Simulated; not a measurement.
# AlLiH2 (singlet): one geometry, many settings at distance Al1–Li2 = 2.384 Å

What do other methods and options give for AlLiH2 (singlet) at this geometry, and how long do they take?

Computed with an electronic-structure code, Gaussian basis. Level: the settings change from run to run.

41 further runs of the same task are left out: 22 for a known fault of the program, 15 that didn't finish, 4 set aside as unsound or not needed.

## 1. The system

The geometry derives from a PBE0/def2-TZVP stationary point (not a proven minimum). One bond is set to the value named and the two fragments are kept rigid.

4 atoms, charge 0, spin multiplicity 1.

Atoms are counted from 1 here; the program's logs count them from 0.

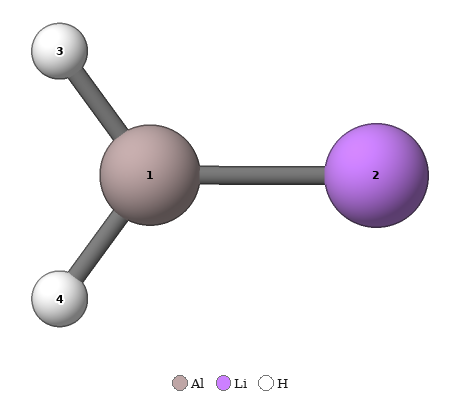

The structure; aluminium light grey, lithium purple, hydrogen white; atoms are numbered from 1 in the order of the file.

## 2. CASCI(8,6)/6-31G

File in.yaml:

```yaml
crystal:
  periodic: [false, false, false]
  atoms:
    - {symbol: Al, position_ang: [0.000000, 0.000000, 0.407013]}
    - {symbol: Li, position_ang: [0.000000, 0.000000, -1.976987]}
    - {symbol: H, position_ang: [0.000000, 1.307862, 1.359422]}
    - {symbol: H, position_ang: [0.000000, -1.307862, 1.359422]}
basis:
  gaussian: {orbitals: 6-31G}
correlation: {active_space: {window: {electrons: 8, orbitals: 6}, fixed_orbitals: true, states: [{multiplicity: 1, weights: [0.5, 1]}, {multiplicity: 3, weights: [1]}]}}
```

Started as:

```sh
> dft run in.yaml --threads 1 --pin off --events-out ev --progress --plain --max-ram 2393MiB
```

Output:

```text
Functional definition: HF
  name "HF"
  cite "Fock, Z. Phys. 61, 126 (1930) doi:10.1007/BF01340294"
  parent pbe
  exchange = exact_x
  correlation = 0
541 factors; integrals over basis functions are off by at most 1.8e-7 eV
mean field evaluation 1: about -6814.6604 eV, gradient 6.7e0 eV
mean field evaluation 2: about -6814.6710 eV, gradient 6.7e0 eV
mean field evaluation 4: about -6815.0355 eV, gradient 3.2e-1 eV
mean field evaluation 8: about -6815.0368 eV, gradient 5.3e-4 eV
mean field -6815.03679595 eV, -250.4479828532 hartree, gradient 3.9e-6 eV, S^2 0.000000; 0 other end points of the search recorded, 0 dependent functions left out
reference -6815.03679595 eV, -250.4479828532 hartree; 9, 9 occupied and 17, 17 virtual orbitals, 541 factors
state -6815.10327210 eV, -250.4504258067 hartree
state -6811.87635011 eV, -250.3318386108 hartree
state -6812.98049527 eV, -250.3724151971 hartree
Total energy: -6812.96339257 eV, -250.3717866845 hartree
```

Run time: 0.18 s. Hardware: 1 thread of AMD EPYC 9B14, shared host.

From the report: 69 determinants; active occupations (of the averaged states) 2.00, 2.00, 2.00, 1.19, 0.80, 0.01.

## 3. CCSD(T) on RHF/6-31G

File in.yaml:

```yaml
crystal:
  periodic: [false, false, false]
  atoms:
    - {symbol: Al, position_ang: [0.000000, 0.000000, 0.407013]}
    - {symbol: Li, position_ang: [0.000000, 0.000000, -1.976987]}
    - {symbol: H, position_ang: [0.000000, 1.307862, 1.359422]}
    - {symbol: H, position_ang: [0.000000, -1.307862, 1.359422]}
basis:
  gaussian: {orbitals: 6-31G, fitting: {mean_field: def2-universal-jkfit}}
magnetization: {spin_polarized: false}
correlation: {method: ccsd_t, electrons: outside_noble_gas}
scf: {omitted_lower_state_checks: [cluster_reference]}
```

Launched as before.

Output, shortened:

```text
Functional definition: HF
  name "HF"
  cite "Fock, Z. Phys. 61, 126 (1930) doi:10.1007/BF01340294"
  parent pbe
[...]
215 factors; integrals over basis functions are off by at most 1.0e-1 eV
[...]
mean field -6815.03703455 eV, -250.4479916217 hartree, gradient 6.3e-7 eV, S^2 0.000000; 0 other end points of the search recorded, 0 dependent functions left out
6 core orbitals not correlated: weight in the atoms' cores, before any rotation towards them, 1.000 or more for the frozen orbitals, at most 0.000 for the correlated occupied ones
reference -6815.03703455 eV, -250.4479916217 hartree; 3, 3 occupied and 17, 17 virtual orbitals, 215 factors
second order -1.16139894 eV of doubles, -0.00000000 eV of singles
cycle   1  -1.48281930 eV  change   -3.2e-1 eV  update   6.1e-2
[...]
cycle  11  -1.67507754 eV  change    2.2e-6 eV  update   3.3e-6
perturbative correction -0.02498002 eV, -0.0009179988 hartree
Total energy: -6816.73709211 eV, -250.5104675846 hartree
Checks for a lower state left out: cluster_reference
```

Run time: 0.15 s. Hardware: 1 thread of AMD EPYC 9B14, shared host.

From the report: correlation -1.7001 eV; T1 0.019; largest double amplitude 0.08.

## 4. CISDT/6-31G

File in.yaml:

```yaml
crystal:
  periodic: [false, false, false]
  atoms:
    - {symbol: Al, position_ang: [0.000000, 0.000000, 0.407013]}
    - {symbol: Li, position_ang: [0.000000, 0.000000, -1.976987]}
    - {symbol: H, position_ang: [0.000000, 1.307862, 1.359422]}
    - {symbol: H, position_ang: [0.000000, -1.307862, 1.359422]}
basis:
  gaussian: {orbitals: 6-31G}
correlation: {active_space: {ras: {orbitals: [3, 0, 17], electrons: 6, max_holes: 3, max_particles: 3}, fixed_orbitals: true}}
```

The command is unchanged.

Output:

```text
Functional definition: HF
  name "HF"
  cite "Fock, Z. Phys. 61, 126 (1930) doi:10.1007/BF01340294"
  parent pbe
  exchange = exact_x
  correlation = 0
328 factors; integrals over basis functions are off by at most 1.5e-4 eV
mean field evaluation 1: about -6814.6605 eV, gradient 6.7e0 eV
mean field evaluation 2: about -6814.6710 eV, gradient 6.7e0 eV
mean field evaluation 4: about -6815.0353 eV, gradient 3.2e-1 eV
mean field evaluation 8: about -6815.0367 eV, gradient 5.2e-4 eV
mean field -6815.03673043 eV, -250.4479804454 hartree, gradient 3.8e-6 eV, S^2 0.000000; 0 other end points of the search recorded, 0 dependent functions left out
reference -6815.03673043 eV, -250.4479804454 hartree; 9, 9 occupied and 17, 17 virtual orbitals, 328 factors
state -6816.68350892 eV, -250.5084984386 hartree
Total energy: -6816.68350892 eV, -250.5084984386 hartree
```

Wall time 0.48 s (1 thread of AMD EPYC 9B14, shared host).

From the report: 13,136 determinants.

## 5. CCSD on RHF/aug-cc-pVDZ

in.yaml: that of step 4 with these lines changed.

```diff
@@ -8,3 +8,5 @@
 basis:
-  gaussian: {orbitals: 6-31G}
-correlation: {active_space: {ras: {orbitals: [3, 0, 17], electrons: 6, max_holes: 3, max_particles: 3}, fixed_orbitals: true}}
+  gaussian: {orbitals: aug-cc-pVDZ}
+magnetization: {spin_polarized: false}
+correlation: {method: ccsd, electrons: outside_noble_gas}
+scf: {lower_state_search: full}
```

The command is unchanged.

Output, shortened:

```text
Functional definition: HF
  name "HF"
  cite "Fock, Z. Phys. 61, 126 (1930) doi:10.1007/BF01340294"
  parent pbe
[...]
637 factors; integrals over basis functions are off by at most 4.7e-4 eV
[...]
mean field -6816.04433437 eV, -250.4850092074 hartree, gradient 1.0e-6 eV, S^2 0.000000; 3 other end points of the search recorded, 0 dependent functions left out; unrestricted orbitals would lower it
determinant -6816.04433437 eV, -250.4850092074 hartree, with singles and doubles -6819.07963433 eV, -250.5965544233 hartree
determinant -6810.38302473 eV, -250.2769599155 hartree, with singles and doubles -6813.76037735 eV, -250.4010753348 hartree
6 core orbitals not correlated: weight in the atoms' cores, before any rotation towards them, 1.000 or more for the frozen orbitals, at most 0.000 for the correlated occupied ones
reference -6816.04433437 eV, -250.4850092074 hartree; 3, 3 occupied and 59, 59 virtual orbitals, 637 factors
second order -2.24376622 eV of doubles, -0.00000000 eV of singles
cycle   1  -2.99096967 eV  change   -1.1e-1 eV  update   2.1e-2
[...]
cycle   9  -2.99663353 eV  change   -1.1e-6 eV  update   6.8e-6
Total energy: -6819.04096790 eV, -250.5951334585 hartree
```

Run time: 0.85 s. Hardware: 1 thread of AMD EPYC 9B14, shared host.

From the report: correlation -2.9966 eV; T1 0.012; largest double amplitude 0.05.

## 6. MP2 on RHF/aug-cc-pVDZ

in.yaml: that of step 5 with these lines changed.

```diff
@@ -8,5 +8,7 @@
 basis:
-  gaussian: {orbitals: aug-cc-pVDZ}
+  gaussian: {orbitals: aug-cc-pVDZ, fitting: {mean_field: def2-universal-jkfit}, point_charges: [{charge: -1.00, position_ang: [4.944, 0.670, -0.174]}]}
 magnetization: {spin_polarized: false}
-correlation: {method: ccsd, electrons: outside_noble_gas}
-scf: {lower_state_search: full}
+hamiltonian: {pseudopotentials: {relativity: scalar}}
+correlation: {method: mp2, electrons: outside_noble_gas}
+accuracy: high
+scf: {lower_state_search: off}
```

The command is unchanged.

Output, shortened:

```text
Functional definition: HF
  name "HF"
  cite "Fock, Z. Phys. 61, 126 (1930) doi:10.1007/BF01340294"
  parent pbe
[...]
215 factors; integrals over basis functions are off by at most 4.9e-1 eV
[...]
mean field -6826.93611353 eV, -250.8852747088 hartree, gradient 2.5e-8 eV, S^2 0.000000; 0 other end points of the search recorded, 0 dependent functions left out
6 core orbitals not correlated: weight in the atoms' cores, before any rotation towards them, 1.000 or more for the frozen orbitals, at most 0.000 for the correlated occupied ones
reference -6826.93611353 eV, -250.8852747088 hartree; 3, 3 occupied and 59, 59 virtual orbitals, 215 factors
second order -2.23275581 eV of doubles, -0.00000000 eV of singles
Total energy: -6829.16886934 eV, -250.9673269715 hartree
Relativity: scalar
Checks for a lower state left out: stability, starts, cluster_reference, orbital_swaps, neighbouring_geometries, increment
```

Run time: 0.12 s. Hardware: 1 thread of AMD EPYC 9B14, shared host.

## 7. CASCI(12,7)/STO-3G

File in.yaml:

```yaml
crystal:
  periodic: [false, false, false]
  atoms:
    - {symbol: Al, position_ang: [0.000000, 0.000000, 0.407013]}
    - {symbol: Li, position_ang: [0.000000, 0.000000, -1.976987]}
    - {symbol: H, position_ang: [0.000000, 1.307862, 1.359422]}
    - {symbol: H, position_ang: [0.000000, -1.307862, 1.359422]}
basis:
  gaussian: {orbitals: STO-3G, point_charges: [{charge: 0.50, position_ang: [2.576, 0.472, 0.548]}]}
correlation: {active_space: {window: {electrons: 12, orbitals: 7}, fixed_orbitals: true}}
accuracy: high
output: {forces: true}
```

Same command.

Output, shortened:

```text
Functional definition: HF
  name "HF"
  cite "Fock, Z. Phys. 61, 126 (1930) doi:10.1007/BF01340294"
  parent pbe
[...]
262 factors; integrals over basis functions are off by at most 8.4e-9 eV
[...]
mean field -6734.16724757 eV, -247.4760817658 hartree, gradient 2.1e-8 eV, S^2 0.000000; 0 other end points of the search recorded, 0 dependent functions left out
reference -6734.16724757 eV, -247.4760817658 hartree; 9, 9 occupied and 7, 7 virtual orbitals, 262 factors
state -6734.20718155 eV, -247.4775493124 hartree
[...]
Total energy: -6734.20718155 eV, -247.4775493124 hartree
Atom 0 at     0.000000     0.000000     0.407013 Å, force    -0.854066    -0.180467     4.320377 eV/Å
Atom 1 at     0.000000     0.000000    -1.976987 Å, force     0.201248     0.018191    -0.819861 eV/Å
Atom 2 at     0.000000     1.307862     1.359422 Å, force     0.272896    -2.145999    -1.728398 eV/Å
Atom 3 at     0.000000    -1.307862     1.359422 Å, force     0.128960     2.189213    -1.748182 eV/Å
Dipole moment:    -0.236191    -0.042445    -0.798438 e Å
```

It took 0.15 s on 1 thread of AMD EPYC 9B14, shared host.

From the report: 49 determinants; active occupations 2.00, 2.00, 2.00, 2.00, 2.00, 1.99, 0.01.

## 8. CCSD(T) on RHF/x2c-TZVPPall

File in.yaml:

```yaml
crystal:
  periodic: [false, false, false]
  atoms:
    - {symbol: Al, position_ang: [0.000000, 0.000000, 0.407013]}
    - {symbol: Li, position_ang: [0.000000, 0.000000, -1.976987]}
    - {symbol: H, position_ang: [0.000000, 1.307862, 1.359422]}
    - {symbol: H, position_ang: [0.000000, -1.307862, 1.359422]}
basis:
  gaussian: {orbitals: x2c-TZVPPall, fitting: {mean_field: def2-universal-jkfit}}
magnetization: {spin_polarized: false}
correlation: {method: ccsd_t, electrons: outside_noble_gas}
scf: {omitted_lower_state_checks: [cluster_reference]}
```

The command is unchanged.

Output, shortened:

```text
Functional definition: HF
  name "HF"
  cite "Fock, Z. Phys. 61, 126 (1930) doi:10.1007/BF01340294"
  parent pbe
[...]
215 factors; integrals over basis functions are off by at most 2.9e0 eV
[...]
mean field -6828.07008849 eV, -250.9269475199 hartree, gradient 7.8e-7 eV, S^2 0.000000; 0 other end points of the search recorded, 0 dependent functions left out; unrestricted orbitals would lower it
6 core orbitals not correlated: weight in the atoms' cores, before any rotation towards them, 1.000 or more for the frozen orbitals, at most 0.000 for the correlated occupied ones
reference -6828.07008849 eV, -250.9269475199 hartree; 3, 3 occupied and 80, 80 virtual orbitals, 215 factors
second order -2.55201614 eV of doubles, -0.00000000 eV of singles
cycle   1  -3.05408976 eV  change   -5.0e-1 eV  update   6.7e-2
[...]
cycle  11  -3.29025008 eV  change    1.0e-6 eV  update   4.0e-6
perturbative correction -0.07467255 eV, -0.0027441654 hartree
Total energy: -6831.43501111 eV, -251.0506061454 hartree
Relativity: scalar
Checks for a lower state left out: cluster_reference
```

It took 0.57 s on 1 thread of AMD EPYC 9B14, shared host.

From the report: correlation -3.3649 eV; T1 0.012; largest double amplitude 0.10.

## 9. CCSDT(Q) on RHF/cc-pVDZ

in.yaml: that of step 8 with these lines changed.

```diff
@@ -8,5 +8,5 @@
 basis:
-  gaussian: {orbitals: x2c-TZVPPall, fitting: {mean_field: def2-universal-jkfit}}
+  gaussian: {orbitals: cc-pVDZ}
 magnetization: {spin_polarized: false}
-correlation: {method: ccsd_t, electrons: outside_noble_gas}
+correlation: {method: ccsdt_q, electrons: valence}
 scf: {omitted_lower_state_checks: [cluster_reference]}
```

The command is unchanged.

Output, shortened:

```text
Functional definition: HF
  name "HF"
  cite "Fock, Z. Phys. 61, 126 (1930) doi:10.1007/BF01340294"
  parent pbe
[...]
772 factors; integrals over basis functions are off by at most 1.4e-7 eV
[...]
mean field -6816.01231533 eV, -250.4838325291 hartree, gradient 4.7e-6 eV, S^2 0.000000; 0 other end points of the search recorded, 0 dependent functions left out; unrestricted orbitals would lower it
5 core orbitals not correlated: weight in the atoms' cores, before any rotation towards them, 1.000 or more for the frozen orbitals, at most 0.000 for the correlated occupied ones
reference -6816.01231533 eV, -250.4838325291 hartree; 4, 4 occupied and 33, 33 virtual orbitals, 772 factors
second order -2.15282999 eV of doubles, -0.00000000 eV of singles
cycle   1  -2.65211725 eV  change   -5.0e-1 eV  update   7.1e-2
[...]
cycle  15  -2.95564759 eV  change   -4.2e-7 eV  update   4.4e-7
perturbative correction -0.00205611 eV, -0.0000755608 hartree
Total energy: -6818.97001903 eV, -250.5925261355 hartree
Checks for a lower state left out: cluster_reference
```

Run time: 2.2 s. Hardware: 1 thread of AMD EPYC 9B14, shared host.

From the report: correlation -2.9577 eV; T1 0.011; largest double amplitude 0.07.

## 10. CCSD on UHF/aug-cc-pVDZ

in.yaml: that of step 9 with these lines changed.

```diff
@@ -8,5 +8,4 @@
 basis:
-  gaussian: {orbitals: cc-pVDZ}
-magnetization: {spin_polarized: false}
-correlation: {method: ccsdt_q, electrons: valence}
-scf: {omitted_lower_state_checks: [cluster_reference]}
+  gaussian: {orbitals: aug-cc-pVDZ}
+magnetization: {spin_polarized: true, initial_magnetization: 0}
+correlation: {method: ccsd, electrons: outside_noble_gas, diis_vectors: 1}
```

The command is unchanged.

Output, shortened:

```text
Functional definition: HF
  name "HF"
  cite "Fock, Z. Phys. 61, 126 (1930) doi:10.1007/BF01340294"
  parent pbe
[...]
637 factors; integrals over basis functions are off by at most 4.7e-4 eV
[...]
mean field -6816.06636951 eV, -250.4858189838 hartree, gradient 2.8e-6 eV, S^2 0.217277; 11 other end points of the search recorded, 0 dependent functions left out
determinant -6816.06636951 eV, -250.4858189838 hartree, with singles and doubles -6819.06178393 eV, -250.5958984334 hartree
determinant -6814.21316588 eV, -250.4177150064 hartree, with singles and doubles -6817.23013651 eV, -250.5285866322 hartree
determinant -6813.12262029 eV, -250.3776381954 hartree, with singles and doubles -6815.80917866 eV, -250.4763673945 hartree
determinant -6810.38302473 eV, -250.2769599155 hartree, with singles and doubles -6813.76652390 eV, -250.4013012166 hartree
determinant -6816.04433437 eV, -250.4850092074 hartree, with singles and doubles -6819.07113733 eV, -250.5962421643 hartree
determinant -6816.06636951 eV, -250.4858189838 hartree, with singles and doubles -6819.03761789 eV, -250.5950103479 hartree
determinant -6816.04433437 eV, -250.4850092074 hartree, with singles and doubles -6819.04096566 eV, -250.5951333758 hartree
[...]
6 core orbitals not correlated: weight in the atoms' cores, before any rotation towards them, 1.000 or more for the frozen orbitals, at most 0.000 for the correlated occupied ones
reference -6816.04433437 eV, -250.4850092074 hartree; 3, 3 occupied and 59, 59 virtual orbitals, 637 factors
second order -2.24376620 eV of doubles, -0.00000000 eV of singles
cycle   1  -2.99663114 eV  change    1.5e-7 eV  update   1.7e-6
Total energy: -6819.04096551 eV, -250.5951333704 hartree
```

It took 4.9 s on 1 thread of AMD EPYC 9B14, shared host; peak memory 0.26 GiB.

From the report: ⟨S²⟩ of the determinant 0.000 (pure singlet: 0.00); correlation -2.9966 eV; T1 0.012; largest double amplitude 0.05.

## 11. The runs in one table

Where basis and cores are those of an earlier FCI/6-31G run (-6816.7482 eV), and the state is the same kind, the miss against it is given.

| level | correlated | functions | energy (eV) | from FCI (meV) | time |
| --- | --- | --- | --- | --- | --- |
| CASCI(8,6)/6-31G (mean of several states) |  | 26 | -6812.9634 |  | 0.18 s |
| CCSD(T) on RHF/6-31G | outside noble gas | 26 | -6816.7371 | 11.1 | 0.15 s |
| CISDT/6-31G | outside noble gas | 26 | -6816.6835 | 64.7 | 0.48 s |
| CCSD on RHF/aug-cc-pVDZ | outside noble gas | 68 | -6819.0410 |  | 0.85 s |
| MP2 on RHF/aug-cc-pVDZ (beside a point charge, relativity set) | outside noble gas | 68 | -6829.1689 |  | 0.12 s |
| CASCI(12,7)/STO-3G (beside a point charge) |  | 16 | -6734.2072 |  | 0.15 s |
| CCSD(T) on RHF/x2c-TZVPPall | outside noble gas | 89 | -6831.4350 |  | 0.57 s |
| CCSDT(Q) on RHF/cc-pVDZ | valence | 42 | -6818.9700 |  | 2.2 s |
| CCSD on UHF/aug-cc-pVDZ | outside noble gas | 68 | -6819.0410 |  | 4.9 s |

## 12. What came out

| quantity | value |
| --- | --- |
| runs | 9 |
| quickest | MP2 on RHF/aug-cc-pVDZ (beside a point charge, relativity set), 0.12 s |
| slowest | CCSD on UHF/aug-cc-pVDZ, 4.9 s |

**Reading.** Total energies in different bases, with other cores or another treatment of relativity can't be set against each other. CCSD on UHF/aug-cc-pVDZ took 41 times as long as MP2 on RHF/aug-cc-pVDZ (beside a point charge, relativity set); the jobs differ in more than the method. Among the correlated runs with a miss given, it spans +11 to +65 meV.
